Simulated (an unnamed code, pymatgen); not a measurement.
# Lattice constants of PbSe: measured and computed

Clausthalite (PbSe) (space group Fm3̄m, No. 225), with a = 6.121 Å, as measured (doi:10.1107/S0108270187091509). The cell and the atoms were relaxed at zero pressure with eight functionals in the unnamed code.

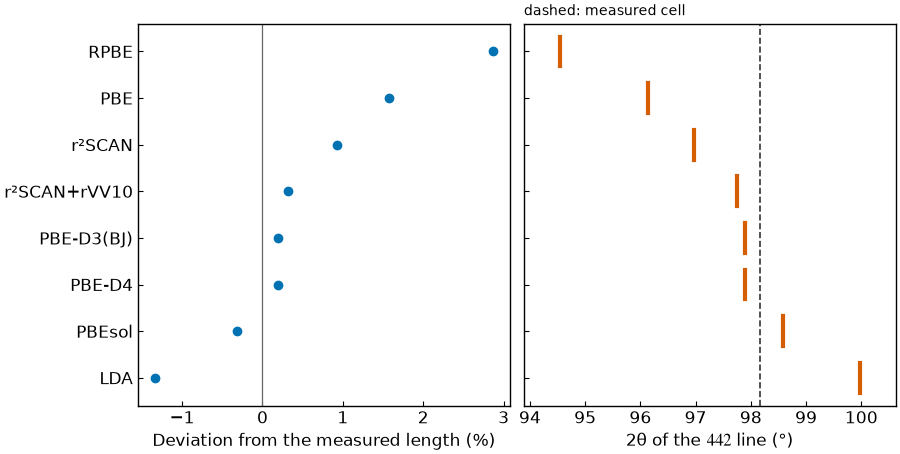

PBE-D4 and PBE-D3(BJ) come closest to the measured volume (+0.6 % and +0.6 %); LDA gives the smallest cell (−4.0 %) and RPBE the largest (+8.9 %). LDA, PBEsol and PBE follow in their usual order: LDA binds most strongly, PBE least. The dispersion correction in PBE-D4 makes the cell's volume 4.0 % smaller than with PBE alone. In a powder pattern that matters: with Cu Kα radiation (1.5418 Å) the (442) line stands at 98.16° for the measured cell and between 94.54° and 99.97° for the computed ones, a smaller cell giving the larger angle. The computed cells leave out thermal expansion and zero-point motion, which usually make a real cell slightly larger; it was measured at 298 K.

| functional | a (Å) | volume (%) |
| --- | --- | --- |
| measured | 6.121 |  |
| LDA | 6.039 | −4.0 |
| PBEsol | 6.102 | −1.0 |
| PBE-D4 | 6.133 | +0.6 |
| PBE-D3(BJ) | 6.133 | +0.6 |
| r²SCAN+rVV10 | 6.141 | +0.9 |
| r²SCAN | 6.178 | +2.8 |
| PBE | 6.217 | +4.8 |
| RPBE | 6.297 | +8.9 |

What the underlying runs cost (PbSe), all on 4 threads of Arm Neoverse V1, shared host:

| program | run | level | atoms | k-mesh | cutoff | wall time |
| --- | --- | --- | --- | --- | --- | --- |
| pymatgen | X-ray powder pattern | – | – | – | – | 2 s |
| unnamed code | cell relaxation | PBE | 2 | 8×8×8 | 420 eV | 3.3 s |
| unnamed code | cell relaxation | LDA | 2 | 8×8×8 | 420 eV | 2.4 s |
| unnamed code | cell relaxation | PBEsol | 2 | 8×8×8 | 420 eV | 2 s |
| unnamed code | cell relaxation | PBE-D3(BJ) | 2 | 8×8×8 | 420 eV | 2 s |
| unnamed code | cell relaxation | PBE-D4 | 2 | 8×8×8 | 420 eV | 2.1 s |
| unnamed code | cell relaxation | RPBE | 2 | 8×8×8 | 420 eV | 2.8 s |
| unnamed code | cell relaxation | r2SCAN | 2 | 8×8×8 | 500 eV | 6.3 s |
| unnamed code | cell relaxation | r2SCAN+rVV10 | 2 | 8×8×8 | 500 eV | 7.8 s |
